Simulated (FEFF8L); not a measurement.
# Fine structure above the Ba K edge of BaSn₅

BaSn₅ (space group P6/mmm, No. 191), with a = 5.387 Å and c = 7.313 Å. The EXAFS of the Ba atoms was computed with FEFF from the structure: scattering paths within 6.5 Å, amplitude factor 0.9. Left: the oscillations, weighted by k². Right: the size of their Fourier transform over k from 3 to 14.5 1/Å. Ticks at the foot mark the neighbours' distances.

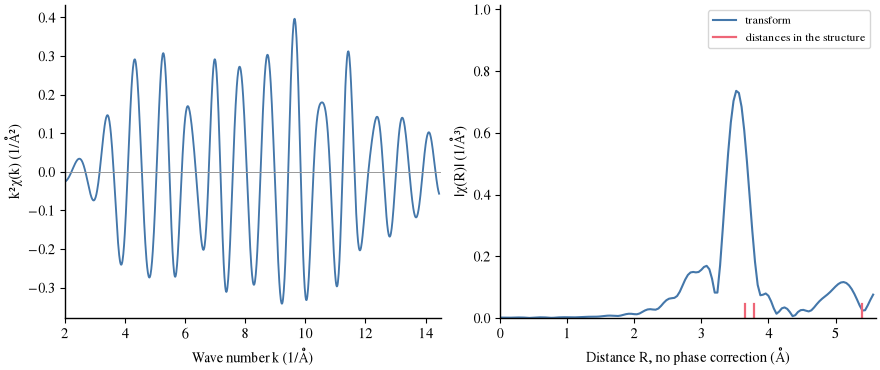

The nearest neighbours are two Sn at 3.66 Å, 12 Sn at 3.79 Å and six Ba at 5.39 Å. The transform's peaks needn't stand at these distances: no phase correction is made, shells interfere, scattering over several neighbours adds peaks of its own, and a heavy neighbour alone can give two peaks. The highest peak lies at 3.53 Å. The curves are for 77 K; the thermal damping follows a Debye model with 130 K, an assumed value. As all pairs share one Debye temperature, stiff bonds come out too soft and soft ones too stiff. The cell is a computed one, so distances may differ a little from measured ones.

Run time: 5.1 s on 1 thread of Arm Neoverse V2, shared host (FEFF8L, EXAFS paths, BaSn5, core hole full).
